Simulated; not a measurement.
# CaO (Lime, Fm-3m): modes against uniaxial strain along [001]

Wanted: the shifts of the zone-centre modes of CaO (Lime, Fm-3m) with strain.

Method: DFT PBE, scalar-relativistic, plane waves, PAW; PAW set soft_1.

## 1. The starting structure

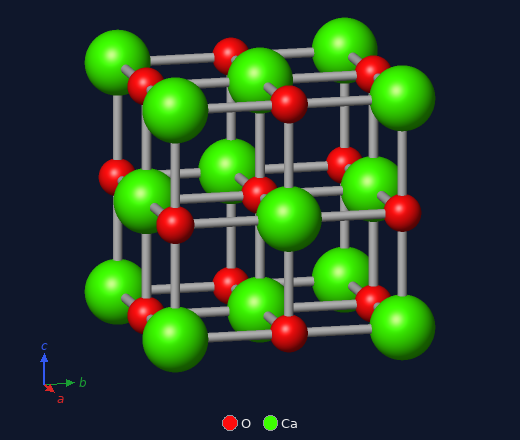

The starting structure, seen slightly off an axis (oxygen red, calcium green). This picture shows the conventional cell, with its axes. Some periodic images of atoms are drawn too.

## 2. Relaxation

The cell and atoms are relaxed, since residual forces and stress would shift the frequencies.

Contents of input.yaml:

```yaml
crystal:
  lattice:
    - [0.0, 2.4065, 2.4065]
    - [2.4065, 0.0, 2.4065]
    - [2.4065, 2.4065, 0.0]
  atoms:
    - { symbol: O, position: [0.5, 0.5, 0.5] }
    - { symbol: Ca, position: [0.0, 0.0, 0.0] }
kpoints:
  mp_grid: { grid: [8, 8, 8] }
hamiltonian:
  xc: pbe
  pseudopotentials: { kind: paw, paw: { folder: soft_1 } }
scf:
  occupations: { method: gaussian, width: 0.02 }
output:
  forces: true
  stress: true
  eigenvalues: true
  write_density: true
  write_potential: true
  elf: true
  volumetric_format: npy
relax:
  adjacent_minimum: "off"
  f_tol: 0.005
  max_steps: 80
  cell: { stress_tol: 0.05 }
```

The run is started by

```bash
$ dft run input.yaml --threads 4 --pin off --max-ram 10240MiB --backend cpu --events-out ev --progress --plain --runs-dir out
```

Numbers of over 12 decimals in the logs are rounded to 6 here.

Log:

```text
Engine: dft, aarch64-unknown-linux-gnu
Pseudopotentials: kind: paw
Pseudopotential: O, paw, valence charge 6, recommended cutoff 420 eV (normal), soft_1/O.paw
Pseudopotential: Ca, paw, valence charge 10, recommended cutoff 420 eV (normal), soft_1/Ca.paw
Functional definition: PBE
  parameter kappa = 0.804
  parameter beta = 0.066725
  exchange = pbe_x(kappa = kappa, mu = beta*pi^2/3)
  correlation = pbe_c(beta = beta)
Crystal: 2 atoms, lattice volume = 27.873 Å³
Basis set: ecut = 420 eV, 537 PW (Γ), exchange–correlation on 48×48×48 points (8 copies of the dense FFT grid, shifted against one another)
Bands: 12, of which v1, the nominal top of the filled ones, is band 8 counted from 1 (7 counted from 0)
Symmetry: 48 space group operations
Space group: Fm-3m (ITA 225), of the structure as read, at distance tolerance 3.0e-5 Å
k-points: 29 of 512
Non-local potential: O, projectors of the file, l = 0: 2, l = 1: 2, l = 2: 1
Non-local potential: Ca, projectors of the file, l = 0: 3, l = 1: 2, l = 2: 2
PAW form: soft (Blöchl's): semilocal exchange-correlation on the pseudo side does not see the compensation charge
PAW one-centre angular grid: O, 110 points (default); XC on 64 Gauss nodes
PAW one-centre angular grid: Ca, 110 points (default); XC on 64 Gauss nodes
Initial density: superposition of atomic densities (chi_scale 0.1, normalization cell, long waves kept (reshape's long-wave potential 0.00 eV rms))
Initial wavefunctions: pseudopotential atomic-orbital guess
Functional: x = pbe(κ = 0.804, μ = 0.219515), c = pbe(β = 0.066725)
SCF iter   1: F=—  HF=-2388.328897 eV  |F-HF|=—  |Δ(HF+E_count)|=         —  Δρ=1.02e-1  dr2=2.66e0  ethr=3.10e-3  ⟨swp⟩=7.3  Hψ=2436  notcnv=0
preconditioner: auto → none  [insulator: Δε(μ)=1.981 eV  Ē_g=17.581 eV  σ=0.020 eV  W_gap=1.00  n_scr=8 (ndim 8)  ℏωp=26.3 eV  f_vac=0.000  D(μ)=0.00/eV (n_scr^D=0)  ε∞_Penn≈3.2]
SCF iter   2: F=—  HF=-2387.691540 eV  |F-HF|=—  |Δ(HF+E_count)|=   6.37e-1  Δρ=2.12e-2  dr2=1.23e-1  ethr=3.10e-3  ⟨swp⟩=2.7  Hψ=957  notcnv=0
SCF iter   3: F=—  HF=-2387.710838 eV  |F-HF|=—  |Δ(HF+E_count)|=   1.93e-2  Δρ=1.03e-2  dr2=2.61e-2  ethr=7.68e-4  ⟨swp⟩=2.0  Hψ=448  notcnv=0
SCF iter   4: F=—  HF=-2387.727382 eV  |F-HF|=—  |Δ(HF+E_count)|=   1.65e-2  Δρ=7.56e-4  dr2=1.40e-4  ethr=1.63e-4  ⟨swp⟩=2.0  Hψ=552  notcnv=0
SCF iter   5: F=—  HF=-2387.727489 eV  |F-HF|=—  |Δ(HF+E_count)|=   1.07e-4  Δρ=1.79e-4  dr2=4.27e-6  ethr=8.73e-7  ⟨swp⟩=2.1  Hψ=695  notcnv=0
SCF iter   6: F=—  HF=-2387.727508 eV  |F-HF|=—  |Δ(HF+E_count)|=   1.88e-5  Δρ=2.62e-5  dr2=1.20e-7  ethr=2.67e-8  ⟨swp⟩=2.6  Hψ=545  notcnv=0
SCF iter   7: F=-2387.727508 eV  HF=-2387.727508 eV  |F-HF|=3.44e-10  |Δ(HF+E_count)|=   2.20e-8  Δρ=9.68e-7  dr2=1.34e-10  ethr=6.25e-10  ⟨swp⟩=7.9  Hψ=2169  notcnv=0
SCF 1 converged in 7 iterations: F = -2387.727508 eV  dr2 = 1.34e-10
  greatest PAW one-centre occupation: 0.995 electrons in one spin orbital (limit 2), on the Ca atom at site 1 (counted from 0), in its partial waves of l = 0
relax step   1: F+E_penalty+E_count = -2387.72750798 eV  Δ(F+E_penalty+E_count) = +0.000e0 eV  max|allowed force component| = 5.259e-29 eV/Å  Δτ_max = 0.0000 Å  P = +1.191 GPa  Ω = 27.873 Å³  (7 SCF iters, dr2 threshold 1.00e-7 eV, accepted)
Crystal: 2 atoms, lattice volume = 28.231 Å³
Initial density: handed on by an earlier stage of this run
Initial wavefunctions: those handed on with the density
iter 1 solved again at ethr=6.37e-7 eV; its pass at ethr=3.10e-3 eV (dr2=1.02e-4 eV) is discarded
SCF iter   1: F=—  HF=-2387.728049 eV  |F-HF|=—  |Δ(HF+E_count)|=         —  Δρ=6.18e-4  dr2=9.17e-5  ethr=6.37e-7  ⟨swp⟩=2.0  Hψ=2496  notcnv=0
preconditioner: auto → none  [insulator: Δε(μ)=3.664 eV  Ē_g=18.048 eV  σ=0.020 eV  W_gap=1.00  n_scr=8 (ndim 8)  ℏωp=26.1 eV  f_vac=0.000  D(μ)=0.00/eV (n_scr^D=0)  ε∞_Penn≈3.1]
SCF iter   2: F=—  HF=-2387.728066 eV  |F-HF|=—  |Δ(HF+E_count)|=   1.71e-5  Δρ=2.47e-4  dr2=1.27e-5  ethr=5.73e-7  ⟨swp⟩=2.3  Hψ=574  notcnv=0
SCF iter   3: F=—  HF=-2387.728076 eV  |F-HF|=—  |Δ(HF+E_count)|=   1.01e-5  Δρ=1.33e-4  dr2=4.37e-6  ethr=7.94e-8  ⟨swp⟩=2.9  Hψ=575  notcnv=0
SCF iter   4: F=—  HF=-2387.728077 eV  |F-HF|=—  |Δ(HF+E_count)|=   8.07e-7  Δρ=9.57e-5  dr2=1.97e-6  ethr=2.73e-8  ⟨swp⟩=2.0  Hψ=464  notcnv=0
SCF iter   5: F=—  HF=-2387.728077 eV  |F-HF|=—  |Δ(HF+E_count)|=   1.98e-7  Δρ=3.57e-5  dr2=2.65e-7  ethr=1.23e-8  ⟨swp⟩=1.9  Hψ=391  notcnv=0
SCF iter   6: F=-2387.728077 eV  HF=-2387.728077 eV  |F-HF|=6.95e-9  |Δ(HF+E_count)|=   1.03e-8  Δρ=6.96e-6  dr2=9.98e-9  ethr=1.25e-9  ⟨swp⟩=7.2  Hψ=1670  notcnv=0
SCF 2 converged in 6 iterations: F = -2387.728077 eV  dr2 = 9.98e-9
relax step   2: F+E_penalty+E_count = -2387.72807672 eV  Δ(F+E_penalty+E_count) = -5.687e-4 eV  max|allowed force component| = 4.848e-30 eV/Å  Δτ_max = 0.0000 Å  P = -0.222 GPa  Ω = 28.231 Å³  energy of the carried Pulay correction = -4.983e-4 eV  (6 SCF iters, dr2 threshold 2.00e-7 eV, accepted)
Crystal: 2 atoms, lattice volume = 28.175 Å³
iter 1 solved again at ethr=1.54e-8 eV; its pass at ethr=3.10e-3 eV (dr2=2.47e-6 eV) is discarded
SCF iter   1: F=—  HF=-2387.728175 eV  |F-HF|=—  |Δ(HF+E_count)|=         —  Δρ=9.91e-5  dr2=2.25e-6  ethr=1.54e-8  ⟨swp⟩=2.0  Hψ=2415  notcnv=0
preconditioner: auto → none  [insulator: Δε(μ)=3.657 eV  Ē_g=18.054 eV  σ=0.020 eV  W_gap=1.00  n_scr=8 (ndim 8)  ℏωp=26.2 eV  f_vac=0.000  D(μ)=0.00/eV (n_scr^D=0)  ε∞_Penn≈3.1]
SCF iter   2: F=—  HF=-2387.728195 eV  |F-HF|=—  |Δ(HF+E_count)|=   2.02e-5  Δρ=3.79e-5  dr2=3.08e-7  ethr=1.41e-8  ⟨swp⟩=2.0  Hψ=543  notcnv=0
SCF iter   3: F=—  HF=-2387.728195 eV  |F-HF|=—  |Δ(HF+E_count)|=   2.34e-7  Δρ=2.83e-5  dr2=1.96e-7  ethr=7.70e-10  ⟨swp⟩=8.5  Hψ=2245  notcnv=0
SCF iter   4: F=-2387.728195 eV  HF=-2387.728195 eV  |F-HF|=4.18e-9  |Δ(HF+E_count)|=   1.01e-8  Δρ=1.06e-5  dr2=2.01e-8  ethr=7.70e-10  ⟨swp⟩=5.0  Hψ=1816  notcnv=0
SCF 3 converged in 4 iterations: F = -2387.728195 eV  dr2 = 2.01e-8
relax step   3: F+E_penalty+E_count = -2387.72819531 eV  Δ(F+E_penalty+E_count) = -1.186e-4 eV  max|allowed force component| = 5.325e-30 eV/Å  Δτ_max = 0.0000 Å  P = -0.003 GPa  Ω = 28.175 Å³  energy of the carried Pulay correction = -4.196e-4 eV  (4 SCF iters, dr2 threshold 1.23e-7 eV, accepted)
Initial wavefunctions: pseudopotential atomic-orbital guess (no wavefunctions were taken with the density)
iter 1 solved again at ethr=3.31e-6 eV; its pass at ethr=3.10e-3 eV (dr2=5.30e-4 eV) is discarded
SCF iter   1: F=—  HF=-2387.728532 eV  |F-HF|=—  |Δ(HF+E_count)|=         —  Δρ=8.86e-5  dr2=1.16e-7  ethr=3.31e-6  ⟨swp⟩=2.5  Hψ=3232  notcnv=0
eigensolver tolerance schedule: the retry pair's looser diagonalisation over-reported the residual by 4585.36 of it (diagonalisation noise at an unbounded share of the residual, at the tolerance the schedule requests for it); recorded, not acted on — ethr = c·dr2/N_el stays at c = 1.0e-1
SCF iter   2: F=—  HF=-2387.728570 eV  |F-HF|=—  |Δ(HF+E_count)|=   3.73e-5  Δρ=4.38e-5  dr2=3.09e-8  ethr=7.22e-10  ⟨swp⟩=2.1  Hψ=585  notcnv=0
SCF iter   3: F=—  HF=-2387.728575 eV  |F-HF|=—  |Δ(HF+E_count)|=   5.42e-6  Δρ=1.33e-5  dr2=3.85e-8  ethr=1.93e-10  ⟨swp⟩=2.0  Hψ=449  notcnv=0
SCF iter   4: F=—  HF=-2387.728575 eV  |F-HF|=—  |Δ(HF+E_count)|=   4.15e-8  Δρ=2.12e-6  dr2=4.64e-10  ethr=1.93e-10  ⟨swp⟩=2.0  Hψ=451  notcnv=0
SCF iter   5: F=-2387.728575 eV  HF=-2387.728575 eV  |F-HF|=3.18e-11  |Δ(HF+E_count)|=   3.24e-9  Δρ=3.14e-7  dr2=1.89e-11  ethr=1.00e-12  ⟨swp⟩=4.0  Hψ=1463  notcnv=0
SCF 4 converged in 5 iterations: F = -2387.728575 eV  dr2 = 1.89e-11
relax step   4: F+E_penalty+E_count = -2387.72857507 eV  Δ(F+E_penalty+E_count) = -3.798e-4 eV  max|allowed force component| = 7.954e-30 eV/Å  Δτ_max = 0.0000 Å  P = +0.029 GPa  Ω = 28.175 Å³  stress off target by 2.94e-2 GPa  SCF on the basis re-selected at this cell (its energy is not comparable with the rows above)  (5 SCF iters)
basis re-selected at this cell: Δ(F+E_penalty+E_count) = -3.798e-4 eV, ΔP = +0.032 GPa vs the last step (what re-selecting the basis moved, of the pressure what is left beyond the Pulay correction that the steps carried, after the strain that the cell walked since its last selection, with what the two solves' SCF thresholds leave and, on support functions, any second-order correction that the steps lacked; it is no m [...]
SCF converged after 5 iterations
Free energy (F): -2387.728575 eV
Harris-Foulkes:  -2387.728575 eV  (|F-HF|=3.18e-11)
Internal energy: -2387.728575 eV  (E = F + TS)
E sigma→0 (E₀):  -2387.728575 eV
Fermi energy:    9.368235 eV
--- Per-component energies (eV) ---
  E_band       = -103.792184
  E_kinetic    = 425.015121
  E_local      = -899.688057  (includes V_loc(G=0)·N_el)
  E_nonlocal   = 142.388532
  E_hartree    = 298.218002
  E_xc         = -201.630066
  E_vxc        = -252.961134  (∫ρ·V_xc dr)
  E_paw        = -1027.689146  (= ΣΔE_a)
  E_vpaw       = -114.983354  (= ΣTr[D̂ρ^β])
  E_aug_tail   = 0.000746  (compensation charges beyond the density's cutoff)
  E_ewald      = -1124.343707
  E_smearing   = -0.000000  (= −TS)
  E_closure    = -0.000000  (closes the sum)
  Σ components = -2387.728575   (vs F -2387.728575, Δ=0.00e0)
--- Forces (eV/Å), atoms counted from 1 ---
  atom   1  O      0.00000000    -0.00000000    -0.00000000
  atom   2  Ca    -0.00000000     0.00000000     0.00000000
  max |Σ_I F_I| component: 1.46e-29 eV/Å
--- Stress (GPa, compression-positive) ---
        0.029369      -0.000000      -0.000000
       -0.000000       0.029369      -0.000000
       -0.000000      -0.000000       0.029369
  P = ⅓ Tr σ = 0.0294 GPa (0.294 kbar)
--- Band table (eV; the first three rows and the last of 29) ---
  k-point 0: bands = [... 4 lower, -7.9482, 7.5395, 7.5395, 7.5395, 12.1495, 13.7393, 13.7393, 13.7393]
  k-point 1: bands = [... 4 lower, -7.7438, 7.0123, 7.3363, 7.3363, 12.8292, 13.6973, 13.9970, 13.9970]
  k-point 2: bands = [... 4 lower, -7.3222, 6.0294, 6.8997, 6.8997, 13.7550, 14.2812, 14.6727, 14.6727]
  k-point 28: bands = [... 4 lower, -7.3556, 6.2835, 6.4840, 6.4840, 13.8148, 13.8148, 15.8252, 16.9768]
--- Relaxed structure (3 steps of the walk, 3 accepted, 1 SCFs on fresh bases) ---
  F+E_penalty+E_count = -2387.72857507 eV   max|allowed force component| = 7.954e-30 eV/Å   (the final SCF, on the basis selected at the relaxed cell)
  cell:  # Å, volume = 28.1745 Å³
    - [0, 2.415139, 2.415139]
    - [2.415139, 0, 2.415139]
    - [2.415139, 2.415139, 0]
  atoms:
    - { symbol: O, position: [0.5, 0.5, 0.5] }
    - { symbol: Ca, position: [0, 0, 0] }
```

Run time: 1.3 s. Hardware: 4 threads of Arm Neoverse V1, shared host; peak memory 0.28 GiB; 3.9 s of CPU time.

The steps of the relaxation:

| step | energy less that of the first step (eV) | largest force component (eV/Å) | pressure (GPa) | volume (Å³) |
| --- | --- | --- | --- | --- |
| 1 | 0.0000 | 0.0000 | 1.19 | 27.87 |
| 2 | -0.0006 | 0.0000 | -0.22 | 28.23 |
| 3 | -0.0007 | 0.0000 | 0.00 | 28.17 |
| 4* | -0.0011 | 0.0000 | 0.03 | 28.17 |

Relaxation steps marked * repeat the geometry before them on a plane-wave basis chosen anew for their cell, so energy and pressure can jump there.

Forces are held to the 48 operations that the run works with; a distortion that breaks them can't arise in this run.

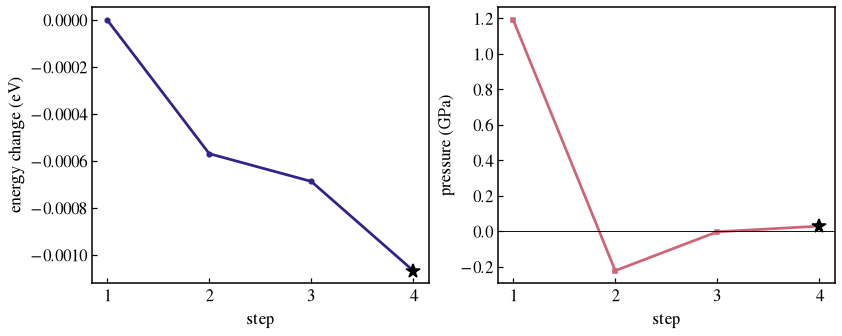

Energy and pressure along the relaxation. Stars mark steps on a basis chosen anew.

| conventional cell, symmetrised | before | after | change |
| --- | --- | --- | --- |
| a (Å) | 4.813 | 4.830 | +0.4 % |
| b (Å) | 4.813 | 4.830 | +0.4 % |
| c (Å) | 4.813 | 4.830 | +0.4 % |
| volume (Å³/atom) | 13.94 | 14.09 | +1.1 % |

Final coordinates:

```xyz
2
Lattice="0.0000 2.4151 2.4151 2.4151 0.0000 2.4151 2.4151 2.4151 0.0000" Properties=species:S:1:pos:R:3 pbc="T T T"
O     2.4151    2.4151    2.4151
Ca    0.0000    0.0000    0.0000
```

Numbers from this step:

| Property | Result |
| --- | --- |
| pressure | 0.02937 GPa |
| gap on the k-mesh | 3.658 eV |
| volume per atom | 14.09 Å³ |

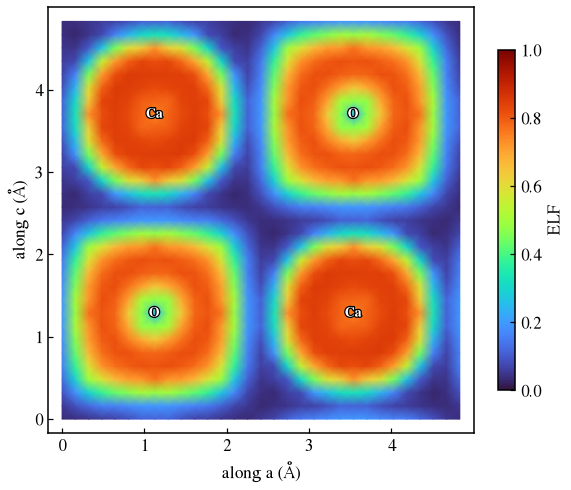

ELF in the ac plane of the conventional cell at fractional y = 0.000, with atoms of O and Ca within 0.2 Å of it. It is the smooth field of the valence electrons, not physical close to the nuclei. The map starts off the cell's origin, so that atoms lie inside it.

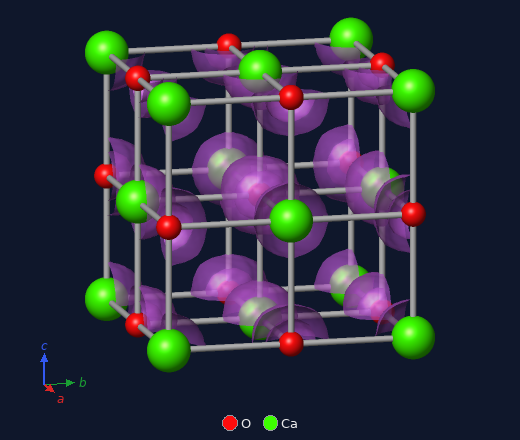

Surface of ELF = 0.78.

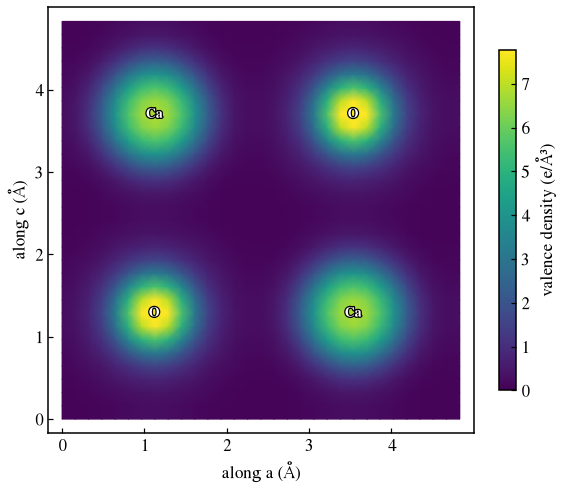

Valence density in the ac plane of the conventional cell at fractional y = 0.000, with atoms of O and Ca within 0.2 Å of it. It is the smooth field of the valence electrons, not physical close to the nuclei. The map starts off the cell's origin, so that atoms lie inside it.

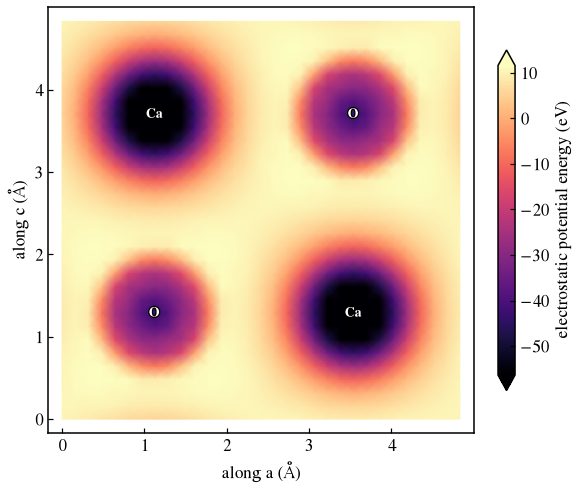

Electrostatic potential energy in the ac plane of the conventional cell at fractional y = 0.000, with atoms of O and Ca within 0.2 Å of it. With pseudopotentials it is smooth inside the atoms' cores, unlike the true potential. The map starts off the cell's origin, so that atoms lie inside it.

In this step the volume went from 13.94 to 14.09 Å³/atom.

## 3. Tight relaxation

Phonons need small forces and stress, so the relaxation is finished with tight tolerances on 8×8×8 k points.

input.yaml, the sections that differ from step 2:

```yaml
crystal:
  lattice:
    - [0.0, 2.4151388994, 2.4151388994]
    - [2.4151388994, 0.0, 2.4151388994]
    - [2.4151388994, 2.4151388994, 0.0]
  atoms:
    - { symbol: O, position: [0.5, 0.5, 0.5] }
    - { symbol: Ca, position: [0.0, 0.0, 0.0] }
scf:
  occupations: { method: fixed }
relax:
  adjacent_minimum: "off"
  f_tol: 0.001
  max_steps: 60
  cell: { stress_tol: 0.01 }
# kpoints, hamiltonian, output: as in step 2
```

Log:

```text
[...]
Crystal: 2 atoms, lattice volume = 28.175 Å³
Basis set: ecut = 420 eV, 537 PW (Γ), exchange–correlation on 48×48×48 points (8 copies of the dense FFT grid, shifted against one another)
Bands: 12, of which v1, the nominal top of the filled ones, is band 8 counted from 1 (7 counted from 0)
Symmetry: 48 space group operations
[...]
k-points: 29 of 512
[...]
k-point 28: bands = [... 4 lower, -7.3591, 6.2804, 6.4805, 6.4805, 13.8102, 13.8102, 15.8194, 16.9710]
--- Relaxed structure (2 steps of the walk, 2 accepted, 1 SCFs on fresh bases) ---
[...]
cell:  # Å, volume = 28.1837 Å³
    - [0, 2.415403, 2.415403]
    - [2.415403, 0, 2.415403]
    - [2.415403, 2.415403, 0]
  atoms:
    - { symbol: O, position: [0.5, 0.5, 0.5] }
    - { symbol: Ca, position: [0, 0, 0] }
[key lines of the parts left out:]
SCF converged after 7 iterations
Free energy (F): -2387.728563 eV
Fermi energy:    7.535919 eV
P = ⅓ Tr σ = -0.0053 GPa (-0.053 kbar)
```

Run time: 0.95 s. Hardware: 4 threads; peak memory 0.27 GiB.

Little changed from the start: no atom moved by 0.005 Å and no cell edge by 0.1 %.

This step gave:

```
pressure : -0.005299 GPa
```

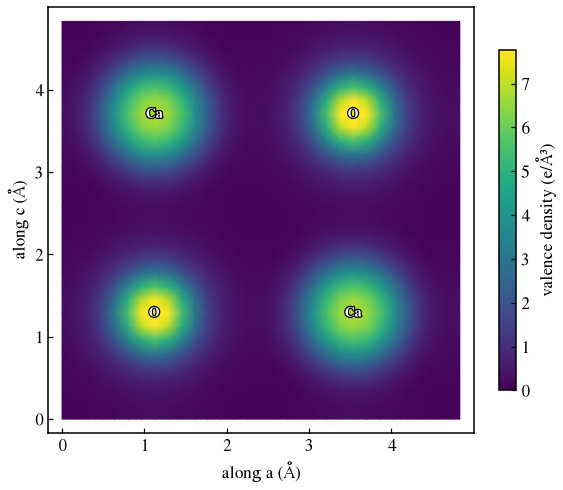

Valence density in the ac plane of the conventional cell at fractional y = 0.000, with atoms of O and Ca within 0.2 Å of it. It is the smooth field of the valence electrons, not physical close to the nuclei. The map starts off the cell's origin, so that atoms lie inside it.

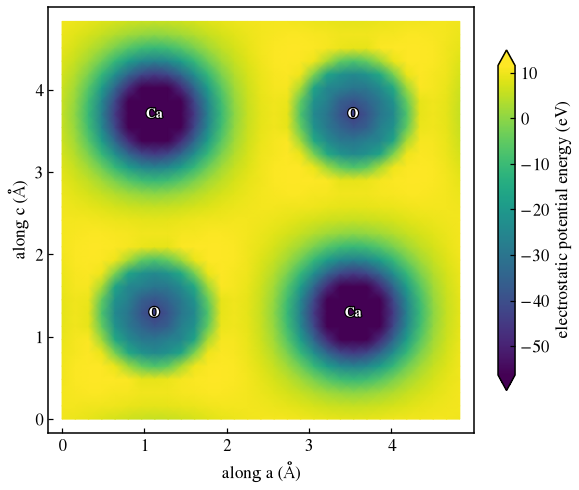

Electrostatic potential energy in the ac plane of the conventional cell at fractional y = 0.000, with atoms of O and Ca within 0.2 Å of it. With pseudopotentials it is smooth inside the atoms' cores, unlike the true potential. The map starts off the cell's origin, so that atoms lie inside it.

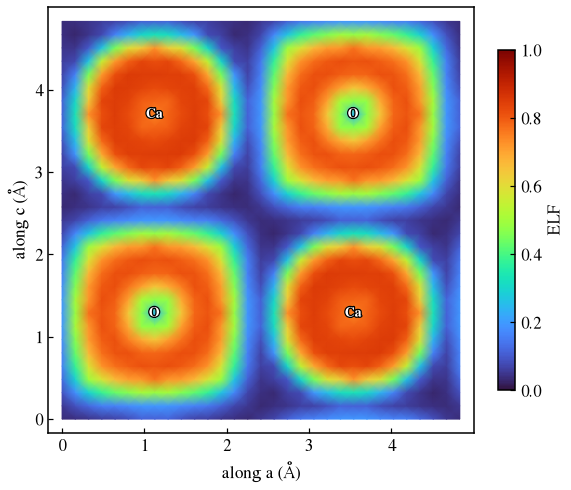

ELF in the ac plane of the conventional cell at fractional y = 0.000, with atoms of O and Ca within 0.2 Å of it. It is the smooth field of the valence electrons, not physical close to the nuclei. The map starts off the cell's origin, so that atoms lie inside it.

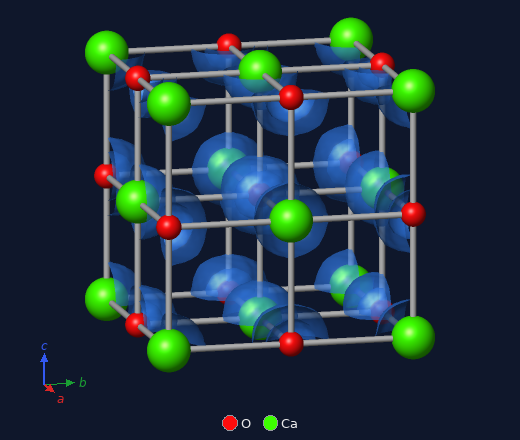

Surface of ELF = 0.78.

The forces vanish by symmetry and the pressure is -0.005 GPa, within the tolerances set. The cell now holds 14.09 Å³/atom.

[end of part 1 of 3]

[Logs are printed without paths, hosts, clocks, repeated set-up lines and the standing remarks that a program may print on its own settings, such as how far it seeks lower states.]

[Hosts, paths, dates, database ids (printed as entryN), source tags and the programs' standing remarks are cut or masked in the printed files.]
